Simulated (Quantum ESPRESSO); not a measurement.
Consider NaNO3, space group R32.

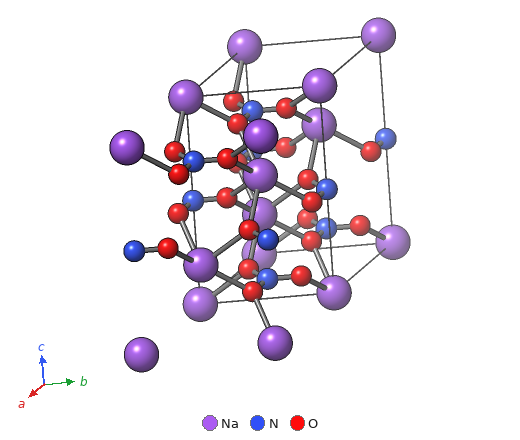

The structure (sodium purple, nitrogen blue, oxygen red). Bonds to atoms that aren't drawn are left out. 2×1×1 conventional cells are drawn. Some periodic images of atoms are drawn too.

Symmetry: R32, No. 155, trigonal system. The conventional cell has a = 4.944 Å, b = 4.944 Å, c = 8.290 Å, α = 90.00°, β = 90.00°, γ = 120.00°. Nearest to Na lie 6 O at 2.33 Å. N has 3 O at 1.25 Å nearest. Nearest to O lie 1 N at 1.25 Å and 2 Na at 2.33 Å. Farther neighbours and most contacts between anions are not listed.

```xyz
5
Lattice="2.4721 1.4273 2.7635 -2.4721 1.4273 2.7635 0.0000 -2.8545 2.7635" Properties=species:S:1:pos:R:3 pbc="T T T"
Na    0.0000    0.0000    0.0000
N     0.0000    0.0000    4.1452
O    -0.6240    1.0809    4.1452
O    -0.6240   -1.0809    4.1452
O     1.2481    0.0000    4.1452
```

Method: DFT LDA, scalar-relativistic, plane waves, PseudoDojo norm-conserving pseudopotentials (Quantum ESPRESSO 8.0 development, patched). Settings: cutoff 88 Ry, 6×6×6 k-mesh, fixed occupations, response threshold 1.00e-18, field response on, Raman on, q point (0, 0, 0).

Q: What does the calculation give for the high-frequency dielectric tensor?

With one main axis (trigonal system), two principal values must be equal and the third, along that axis, is free. The principal values of the high-frequency dielectric tensor are 1.92, 2.62 and 2.62.

High-frequency dielectric tensor:

```
2.62 0.00 0.00
0.00 2.62 0.00
0.00 0.00 1.92
```

Wall times in the study that this comes from, which may hold more runs than are used here (LDA, NaNO3, 5 atoms, k-mesh 6×6×6, cutoff 88 Ry), all on 8 MPI ranks of Arm Neoverse V2, shared host:

| program | run | wall time |
| --- | --- | --- |
| Quantum ESPRESSO's pw.x | SCF | 8.2 s |
| Quantum ESPRESSO's ph.x | phonons by linear response | 12 min |

Each time is that of one step. Some steps read the files of earlier runs, which need not all be listed here.

[Host names and launcher messages were left out of these logs when they were recorded.]

[Logs are printed without paths, hosts, clocks, repeated set-up lines and the standing remarks that a program may print on its own settings, such as how far it seeks lower states.]

[Hosts, paths, dates, database ids (printed as entryN), source tags and the programs' standing remarks are cut or masked in the printed files.]
